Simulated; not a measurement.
# S on Cu (Copper) (100), part 2 of 4

Aim: for Cu (Copper), prepare the clean (100) slab, then compare the adsorption sites of S.

DFT PBE+D3(BJ), scalar-relativistic, plane waves, PAW. Earlier steps stand in the parts before.

## Step 4: Start: S, top (Cu)

File input.yaml:

```yaml
crystal:
  lattice:
    - [5.0393684011, 0.0, 0.0]
    - [0.0, 5.0393684011, 0.0]
    - [0.0, 0.0, 26.1267431386]
  atoms:
    - { symbol: Cu, position: [0.25, 0.25, 0.3253371442] }
    - { symbol: Cu, position: [0.25, 0.75, 0.3253371442] }
    - { symbol: Cu, position: [0.75, 0.25, 0.3253371442] }
    - { symbol: Cu, position: [0.75, 0.75, 0.3253371442] }
    - { symbol: Cu, position: [0.5, 0.5, 0.3935310931] }
    - { symbol: Cu, position: [0.5, 0.0, 0.3935310931] }
    - { symbol: Cu, position: [0.0, 0.5, 0.3935310931] }
    - { symbol: Cu, position: [0.0, 0.0, 0.3935310931] }
    - { symbol: Cu, position: [0.75, 0.75, 0.4624484231] }
    - { symbol: Cu, position: [0.75, 0.25, 0.4624484231] }
    - { symbol: Cu, position: [0.25, 0.75, 0.4624484231] }
    - { symbol: Cu, position: [0.25, 0.25, 0.4624484231] }
    - { symbol: Cu, position: [0.0, 0.0, 0.5313921407] }
    - { symbol: Cu, position: [0.0, 0.5, 0.5313921407] }
    - { symbol: Cu, position: [0.5, 0.0, 0.5313921407] }
    - { symbol: Cu, position: [0.5, 0.5, 0.5313921407] }
    - { symbol: Cu, position: [0.25, 0.25, 0.5990550539] }
    - { symbol: Cu, position: [0.25, 0.75, 0.5990550539] }
    - { symbol: Cu, position: [0.75, 0.25, 0.5990550539] }
    - { symbol: Cu, position: [0.75, 0.75, 0.5990550539] }
    - { symbol: S, position: [0.75, 0.75, 0.6901494543] }
basis:
  ecutwfc: 420
kpoints:
  mp_grid: { grid: [6, 6, 1] }
hamiltonian:
  xc: pbe
  dispersion: d3bj
scf:
  occupations: { method: gaussian, width: 0.1 }
output:
  forces: true
  eigenvalues: true
  write_density: true
  write_potential: true
  elf: true
  volumetric_format: npy
relax:
  adjacent_minimum: "off"
  f_tol: 0.03
  max_steps: 70
  constraints: [{ sites: [0, 1, 2, 3, 4, 5, 6, 7] }]
efield:
  axis: 3
  dipole_correction: true
```

Started as:

```console
> dft run input.yaml --threads 4 --pin off --max-ram 10240MiB --backend cpu --events-out ev --progress --plain --runs-dir out
```

Output:

```text
Warning: RAYON_NUM_THREADS=4 ignored (pool sized by the plan → 4); use --threads N
Engine: dft, x86_64-unknown-linux-gnu
Pseudopotentials: kind: paw
Pseudopotential: Cu, paw, valence charge 19, recommended cutoff 420 eV (normal), Cu.paw
Pseudopotential: S, paw, valence charge 6, recommended cutoff 420 eV (normal), S.paw
Functional definition: PBE
  parameter kappa = 0.804
  parameter beta = 0.06672455060314922
  exchange = pbe_x(kappa = kappa, mu = beta*pi^2/3)
  correlation = pbe_c(beta = beta)
Crystal: 21 atoms, lattice volume = 663.495 Å³
Basis set: ecut = 420 eV, 12987 PW (Γ), exchange–correlation on 72×72×360 points (8 copies of the dense FFT grid, shifted against one another)
Bands: 232, of which v1, the nominal top of the filled ones, is band 193 counted from 1 (192 counted from 0)
Symmetry: 8 space group operations
Space group: P4mm (ITA 99), of the structure as read, at distance tolerance 8.7e-5 Å
k-points: 10 of 36
Non-local potential: Cu, projectors of the file, l = 0: 3, l = 1: 2, l = 2: 3, l = 3: 1
Non-local potential: S, projectors of the file, l = 0: 2, l = 1: 2, l = 2: 2
PAW form: soft (Blöchl's): semilocal exchange-correlation on the pseudo side does not see the compensation charge
PAW one-centre angular grid: Cu, 590 points (default); XC on 64 Gauss nodes
PAW one-centre angular grid: S, 110 points (default); XC on 64 Gauss nodes
Initial density: superposition of atomic densities (neutral atoms: chi_scale 0, normalization atom), corrected by the library's trained network
Initial wavefunctions: pseudopotential atomic-orbital guess
Functional: x = pbe(κ = 0.804, μ = 0.2195149727645171), c = pbe(β = 0.06672455060314922)
SCF iter   1: F=—  HF=-133409.541073 eV  |F-HF|=—  |Δ(HF+E_count)|=         —  Δρ=6.03e-3  dr2=2.77e0  ethr=1.77e-3  p=-0.273 e·Å  D=-7.45e-2 V/Å  ΔV_dip=1.95 eV  dr2_dipole=1.57e0  V_vac-E_F(+/−)=6.24/4.30 eV  ⟨swp⟩=7.3  Hψ=9599  notcnv=0  defer=207
efield: sawtooth ramp at fractional position 0.9577 (placed from the atoms, in the widest stretch of the axis that holds none; the zero of the levels goes with the place), width 0.1000; the density the first Hamiltonian is built on has a dipole p = -0.273 e·Å; the dipole correction subtracts the counter field D = -7.45e-2 V/Å, which shifts the + side's vacuum level by +1.95 eV against the − side's; the planar-averaged density in the ramp window peaks in size at 6.6e-5 e/Å³
preconditioner: auto → LDOS  [metal: Δε(μ)=0.006 eV  Ē_g=8.530 eV  σ=0.100 eV  W_gap=0.04  n_scr=148 (ndim 8)  ℏωp=21.7 eV  f_vac=0.580  D(μ)=10.94/eV (n_scr^D=50)  β→1.0]
SCF iter   2: F=—  HF=-133409.513451 eV  |F-HF|=—  |Δ(HF+E_count)|=   2.76e-2  Δρ=2.88e-3  dr2=2.22e-1  ethr=7.18e-4  p=-0.266 e·Å  D=-7.25e-2 V/Å  ΔV_dip=1.89 eV  dr2_dipole=9.78e-2  V_vac-E_F(+/−)=6.40/4.51 eV  ⟨swp⟩=1.4  Hψ=2674  notcnv=0  defer=257
SCF iter   3: F=—  HF=-133409.527243 eV  |F-HF|=—  |Δ(HF+E_count)|=   1.38e-2  Δρ=4.64e-3  dr2=1.47e-1  ethr=5.75e-5  p=-0.264 e·Å  D=-7.21e-2 V/Å  ΔV_dip=1.88 eV  dr2_dipole=3.19e-2  V_vac-E_F(+/−)=6.44/4.56 eV  ⟨swp⟩=2.0  Hψ=3127  notcnv=0  defer=257
SCF iter   4: F=—  HF=-133409.511969 eV  |F-HF|=—  |Δ(HF+E_count)|=   1.53e-2  Δρ=1.47e-3  dr2=1.04e-2  ethr=3.80e-5  p=-0.265 e·Å  D=-7.24e-2 V/Å  ΔV_dip=1.89 eV  dr2_dipole=2.46e-5  V_vac-E_F(+/−)=6.45/4.56 eV  ⟨swp⟩=2.2  Hψ=3115  notcnv=0  defer=257
SCF iter   5: F=—  HF=-133409.510694 eV  |F-HF|=—  |Δ(HF+E_count)|=   1.27e-3  Δρ=3.96e-4  dr2=1.60e-3  ethr=2.69e-6  p=-0.265 e·Å  D=-7.22e-2 V/Å  ΔV_dip=1.89 eV  dr2_dipole=3.93e-5  V_vac-E_F(+/−)=6.46/4.58 eV  ⟨swp⟩=3.0  Hψ=3711  notcnv=0  defer=257
SCF iter   6: F=—  HF=-133409.510729 eV  |F-HF|=—  |Δ(HF+E_count)|=   3.49e-5  Δρ=2.04e-4  dr2=4.48e-4  ethr=4.14e-7  p=-0.265 e·Å  D=-7.22e-2 V/Å  ΔV_dip=1.89 eV  dr2_dipole=1.81e-5  V_vac-E_F(+/−)=6.47/4.58 eV  ⟨swp⟩=2.1  Hψ=3286  notcnv=0  defer=250
SCF iter   7: F=—  HF=-133409.510741 eV  |F-HF|=—  |Δ(HF+E_count)|=   1.18e-5  Δρ=8.94e-5  dr2=7.84e-5  ethr=1.16e-7  p=-0.265 e·Å  D=-7.23e-2 V/Å  ΔV_dip=1.89 eV  dr2_dipole=2.47e-6  V_vac-E_F(+/−)=6.47/4.58 eV  ⟨swp⟩=2.0  Hψ=3091  notcnv=0  defer=250
SCF iter   8: F=-133409.510747 eV  HF=-133409.510746 eV  |F-HF|=1.06e-6  |Δ(HF+E_count)|=   4.96e-6  Δρ=5.80e-5  dr2=1.91e-5  ethr=5.83e-9  p=-0.265 e·Å  D=-7.23e-2 V/Å  ΔV_dip=1.89 eV  dr2_dipole=1.43e-7  V_vac-E_F(+/−)=6.47/4.59 eV  ⟨swp⟩=27.0  Hψ=29242  notcnv=0
SCF 1 converged in 8 iterations: F = -133409.510747 eV  dr2 = 1.91e-5
relax step   1: F+E_penalty+E_count = -133409.51074673 eV  Δ(F+E_penalty+E_count) = +0.000e0 eV  max|allowed force component| = 2.830e0 eV/Å  Δτ_max = 0.0000 Å  (8 SCF iters, dr2 threshold 2.25e-5 eV, accepted)
[... 13 lines left out ...]
relax step   2: F+E_penalty+E_count = -133410.02640609 eV  Δ(F+E_penalty+E_count) = -5.157e-1 eV  max|allowed force component| = 1.795e0 eV/Å  Δτ_max = 0.1948 Å  (7 SCF iters, dr2 threshold 1.00e-4 eV, accepted)
[... 11 lines left out ...]
relax step   3: F+E_penalty+E_count = -133410.17657603 eV  Δ(F+E_penalty+E_count) = -1.502e-1 eV  max|allowed force component| = 1.439e0 eV/Å  Δτ_max = 0.1949 Å  (8 SCF iters, dr2 threshold 1.00e-4 eV, accepted)
[... 10 lines left out ...]
relax step   4: F+E_penalty+E_count = -133410.23532735 eV  Δ(F+E_penalty+E_count) = -5.875e-2 eV  max|allowed force component| = 1.957e-1 eV/Å  Δτ_max = 0.0715 Å  (7 SCF iters, dr2 threshold 1.00e-4 eV, accepted)
[... 14 lines left out ...]
relax step   5: F+E_penalty+E_count = -133410.25773707 eV  Δ(F+E_penalty+E_count) = -2.241e-2 eV  max|allowed force component| = 9.693e-2 eV/Å  Δτ_max = 0.0817 Å  (11 SCF iters, dr2 threshold 2.39e-6 eV, accepted)
[... 14 lines left out ...]
relax step   6: F+E_penalty+E_count = -133410.26024503 eV  Δ(F+E_penalty+E_count) = -2.508e-3 eV  max|allowed force component| = 1.146e-2 eV/Å  Δτ_max = 0.0202 Å  (11 SCF iters, accepted)
WARN: The output density's exchange-correlation potential varies sharply where the density is thin. Do not read a vacuum level from v_tot or v_xc, or from such a field of the output density. On a cell that repeats whose density bears no net charge and no dipole along the vacuum's axis use v_es (v_loc + v_h of the components); under efield.dipole_correction with no amplitude use v_es + v_field, which holds any external_charges[].barrier, or the levels of the report's work_function block, which leave it out; under a non-zero efield.amplitude the vacuum is tilted and has no level; on a cell that repeats and bears such a dipole with no correction it is tilted too, and efield.dipole_correction with no amplitude gives each side of its ramp a level where efield: is served; in a cell that repeats whose density bears a net charge (total_charge, or a fill off its count) it is curved and has none; of a slab under crystal.periodic whose density bears no net charge use v_es, which has a level on each side, short of where the two are joined; of another it falls or rises all the way out and has none; of a slab beside external_charges read slab_vacuum_level instead, which it has where they leave it neutral. The grid or the basis barely resolves most such structure, and the values can differ between equally converged runs; as a rule a tighter scf.convergence.dr2_threshold does not remove it. Where the density itself ripples (under the LDA too) a higher basis.ecutwfc lessens it. The files hold the spikes' plane waves up to the density's cutoff. Files: v_tot_of_output_density and the like, and their columns of v_z.tsv (output.write_potential); v_xc_of_output_density and the like, and their columns of v_comp_z.tsv (output.write_potential_components). Measured: with its Gaussian average of σ = 0.25 Å subtracted twice, the exchange-correlation potential is over 0.1 eV at 62 of the grid points where the equally averaged density (valence and model cores) is under 1e-3 e/Å³, and 0.192 eV at the most among them, at an averaged density of 1.0e-3 e/Å³. The input density's (outcome.potential() and, of a run that writes arrays, v_tot and v_xc) is over 0.1 eV, so measured, at 303 points of its own thin density, 0.191 eV at the most. See output.write_potential in the manual, Limitations
SCF converged after 11 iterations
Free energy (F): -133410.260245 eV
Harris-Foulkes:  -133410.260245 eV  (|F-HF|=9.60e-8)
Internal energy: -133410.208480 eV  (E = F + TS)
E sigma→0 (E₀):  -133410.234363 eV
Entropy (-TS):   -0.051765 eV (-2.465 meV/atom)
Fermi energy:    2.938678 eV
Dipole field:    D = -0.048419 V/Å  (p = -0.177539 e·Å, saw-weighted, corrected)
Work function:   Φ+ = 5.8514 eV   Φ− = 4.5864 eV
Levels:          The Fermi level and band energies are counted from a zero that moves with the ramp; work functions are not
--- Per-component energies (eV) ---
  E_band       = -12423.067306
  E_kinetic    = 6103.983088
  E_local      = -1064264.314962  (includes V_loc(G=0)·N_el)
  E_nonlocal   = 7847.112036
  E_hartree    = 524687.353271
  E_xc         = -1880.627112
  E_vxc        = -2388.264466  (∫ρ·V_xc dr)
  E_paw        = -33876.296686  (= ΣΔE_a)
  E_vpaw       = -9075.785427  (= ΣTr[D̂ρ^β])
  E_aug_tail   = 0.005283  (compensation charges beyond the density's cutoff)
  E_efield     = 0.004298  (sawtooth field / dipole correction)
  E_vefield    = -20.469840  (∫n·V_field dr)
  E_ewald      = 427982.061540
  E_disp       = -9.489235  (pairwise vdW)
  E_smearing   = -0.051765  (= −TS)
  E_closure    = 0.000000  (closes the sum)
  Σ components = -133410.260245   (vs F -133410.260245, Δ=0.00e0)
--- Forces (eV/Å), atoms counted from 1 ---
  atom   1  Cu     0.00000000     0.00000000     0.05433233
  atom   2  Cu    -0.00000000     0.00000000     0.04475671
  atom   3  Cu     0.00000000     0.00000000     0.04475671
  atom   4  Cu    -0.00000000     0.00000000     0.03009304
  atom   5  Cu     0.03343324     0.03343324    -0.04241495
  atom   6  Cu     0.03343324    -0.03343324    -0.04241495
  atom   7  Cu    -0.03343324     0.03343324    -0.04241495
  atom   8  Cu    -0.03343324    -0.03343324    -0.04241495
  atom   9  Cu    -0.00000000     0.00000000    -0.00686077
  atom  10  Cu     0.00000000     0.00000000     0.00130995
  atom  11  Cu    -0.00000000     0.00000000     0.00130995
  atom  12  Cu     0.00000000     0.00000000     0.00575410
  atom  13  Cu    -0.00166549    -0.00166549    -0.00891840
  atom  14  Cu    -0.00166549     0.00166549    -0.00891840
  atom  15  Cu     0.00166549    -0.00166549    -0.00891840
  atom  16  Cu     0.00166549     0.00166549    -0.00891840
  atom  17  Cu     0.00000000     0.00000000     0.00248946
  atom  18  Cu    -0.00000000     0.00000000     0.00429714
  atom  19  Cu     0.00000000     0.00000000     0.00429714
  atom  20  Cu    -0.00000000     0.00000000     0.00726976
  atom  21  S     -0.00000000     0.00000000     0.01145707
  max |Σ_I F_I| component: 7.08e-5 eV/Å
--- Band table (eV; the first three rows and the last of 10) ---
  k-point 0: bands = ["-109.9608", "-109.7309", "-109.7240", "-109.7240", "-109.7184", "-109.7085", "-109.7068", "-109.6941", "-109.6900", "-109.6785", "-109.6741", "-109.6741", "-109.6684", "-109.2410", "-109.2353", "-109.2334", "-109.2284", "-109.2038", "-109.1688", "-109.1683", "-67.4709", "-67.2612", "-67.2612", "-67.1459", "-67.1445", "-67.1381", "-67.1381", "-67.1305", "-67.1305", "-67.1257", "-67.1032", "-67.1017", "-67.1017", "-67.0937", "-67.0872", "-67.0812", "-67.0812", "-67.0797", "-67.0726", "-67.0726", "-67.0669", "-67.0669", "-67.0655", "-67.0641", "-67.0601", "-67.0489", "-67.0441", "-67.0435", "-67.0403", "-67.0403", "-67.0373", "-67.0373", "-67.0336", "-67.0336", "-67.0295", "-67.0194", "-67.0081", "-67.0081", "-66.9981", "-66.6703", "-66.6703", "-66.6643", "-66.6643", "-66.6454", "-66.6454", "-66.6044", "-66.6044", "-66.5991", "-66.5991", "-66.5877", "-66.5816", "-66.5816", "-66.5800", "-66.5785", "-66.5736", "-66.5520", "-66.5520", "-66.5439", "-66.5000", "-66.4999", "-8.9998", "-6.2826", "-5.0574", "-3.3851", "-2.2159", "-2.2159", "-2.2122", "-2.2025", "-2.1499", "-2.0581", "-1.9916", "-1.9916", "-1.9272", "-1.8952", "-1.6107", "-1.5672", "-1.5054", "-1.5020", "-1.4982", "-1.4982", "-1.3683", "-1.3571", "-1.1640", "-1.1486", "-1.0949", "-1.0949", "-0.9774", "-0.7231", "-0.7031", "-0.7027", "-0.7027", "-0.4200", "-0.4200", "-0.3681", "-0.3511", "-0.3427", "-0.3427", "-0.3239", "-0.2497", "-0.2497", "-0.1805", "-0.0982", "-0.0938", "-0.0874", "-0.0874", "-0.0753", "-0.0332", "-0.0332", "-0.0250", "-0.0082", "-0.0082", "0.0842", "0.0898", "0.2496", "0.2508", "0.2508", "0.3474", "0.3474", "0.3815", "0.4217", "0.4403", "0.4403", "0.4551", "0.5221", "0.5668", "0.5840", "0.7303", "0.7303", "0.7352", "0.7373", "0.8013", "0.8409", "0.8409", "0.9162", "0.9346", "0.9489", "0.9489", "0.9728", "1.1152", "1.1226", "1.1403", "1.1618", "1.1618", "1.1846", "1.2182", "1.2416", "1.2416", "1.2936", "1.3020", "1.3024", "1.3299", "1.3299", "1.3587", "1.3621", "1.4010", "1.4010", "1.4330", "1.4628", "1.4761", "1.4761", "1.4933", "1.4948", "1.5198", "1.6802", "1.6802", "1.7472", "1.9008", "2.1848", "2.4526", "2.4526", "2.5405", "2.6041", "2.7205", "2.7986", "2.9171", "2.9171", "3.4260", "3.8139", "3.8139", "4.4394", "5.2328", "5.2328", "5.9157", "6.3717", "6.4499", "6.9695", "6.9695", "7.3977", "7.9207", "8.1246", "8.1246", "8.5336", "8.7103", "8.7330", "9.1516", "9.1516", "9.7226", "10.0153", "10.2612", "10.5265", "10.5265", "10.5742", "10.5822", "10.9488", "11.0591", "11.2301", "11.3684", "11.5229", "11.5229", "11.8100", "11.9140", "12.1661"]
[... 3 lines left out ...]
--- Relaxed structure (6 steps of the walk, 6 accepted, 0 SCFs on fresh bases) ---
  F+E_penalty+E_count = -133410.26024503 eV   max|allowed force component| = 1.146e-2 eV/Å
  atoms:
    - { symbol: Cu, position: [0.25, 0.25, 0.32533714419999993] }
    - { symbol: Cu, position: [0.25, 0.7500000000000001, 0.32533714419999993] }
    - { symbol: Cu, position: [0.7500000000000001, 0.25, 0.32533714419999993] }
    - { symbol: Cu, position: [0.7500000000000001, 0.7500000000000001, 0.32533714419999993] }
    - { symbol: Cu, position: [0.5, 0.5, 0.39353109309999995] }
    - { symbol: Cu, position: [0.5, 0.0, 0.39353109309999995] }
    - { symbol: Cu, position: [0.0, 0.5, 0.39353109309999995] }
    - { symbol: Cu, position: [0.0, 0.0, 0.39353109309999995] }
    - { symbol: Cu, position: [0.7500000000000001, 0.7500000000000001, 0.4630047267039291] }
    - { symbol: Cu, position: [0.7500000000000001, 0.25, 0.46224736588755105] }
    - { symbol: Cu, position: [0.25, 0.7500000000000001, 0.46224736588755105] }
    - { symbol: Cu, position: [0.25, 0.25, 0.46161112477805755] }
    - { symbol: Cu, position: [0.0028498464744308705, 0.0028498464744308705, 0.5310034176312163] }
    - { symbol: Cu, position: [0.00284984647443087, 0.49715015352556907, 0.5310034176312163] }
    - { symbol: Cu, position: [0.49715015352556907, 0.00284984647443087, 0.5310034176312163] }
    - { symbol: Cu, position: [0.49715015352556907, 0.49715015352556907, 0.5310034176312163] }
    - { symbol: Cu, position: [0.25, 0.25, 0.5983624886433123] }
    - { symbol: Cu, position: [0.25, 0.7500000000000001, 0.6051328145902864] }
    - { symbol: Cu, position: [0.7500000000000001, 0.25, 0.6051328145902864] }
    - { symbol: Cu, position: [0.7500000000000001, 0.7500000000000001, 0.593631581358522] }
    - { symbol: S, position: [0.7500000000000001, 0.7500000000000001, 0.6724317901875715] }
```

Run time: 5.9 min. Hardware: 4 threads of Intel Xeon at 2.70GHz, shared host; peak memory 3.4 GiB.

Relaxation path:

```
step  E - E(step 1) (eV/cell)  largest force component (eV/Å)
   1                   0.0000                          2.8303
   2                  -0.5157                          1.7951
   3                  -0.6658                          1.4388
   4                  -0.7246                          0.1957
   5                  -0.7470                          0.0969
   6                  -0.7495                          0.0115
```

Step 1 is the start.

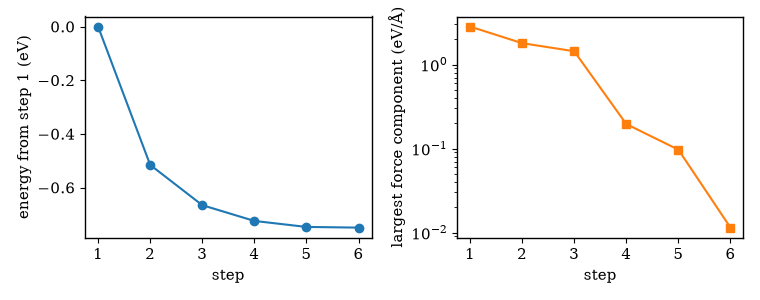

Energy and largest force along the relaxation.

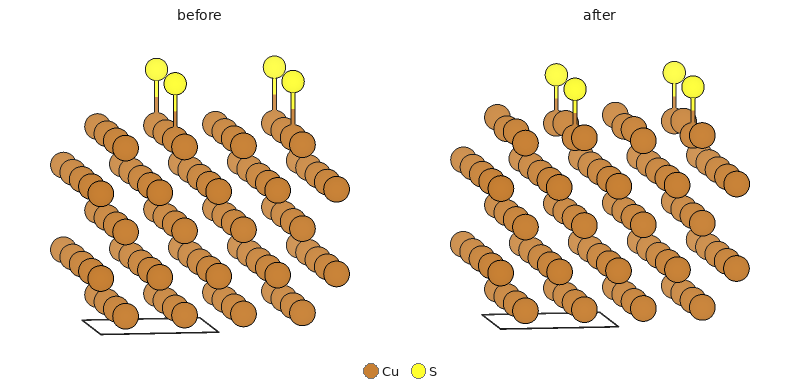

Before and after, at one scale.

This gives work function 5.85 eV (top face), 4.59 eV (bottom face); dipole along +c -0.178 e·Å per cell.

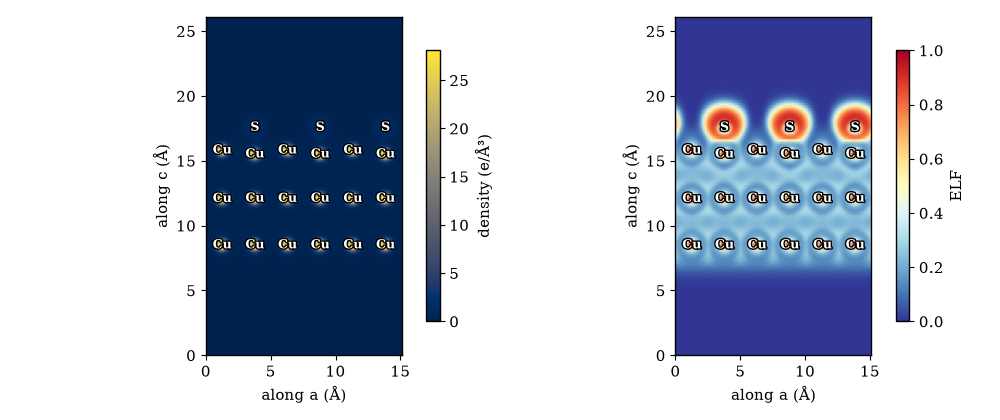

Density (left) and ELF (right) in a lattice plane of the grid's cell (edges 5.04 and 26.13 Å, at 0.750 of the third edge), which holds Cu and S. Only atoms in the plane are labelled; the density scale stops at 28.09 e/Å³. Both are smooth fields of the valence electrons: close to the nuclei they are not physical.

Outside the cores ELF peaks at 0.91 beside S, off the lines to its neighbours, 0.8 Å from S; 0.80 in the shell around S, 0.8 Å from S.

(Part 2 of 4 ends here.)
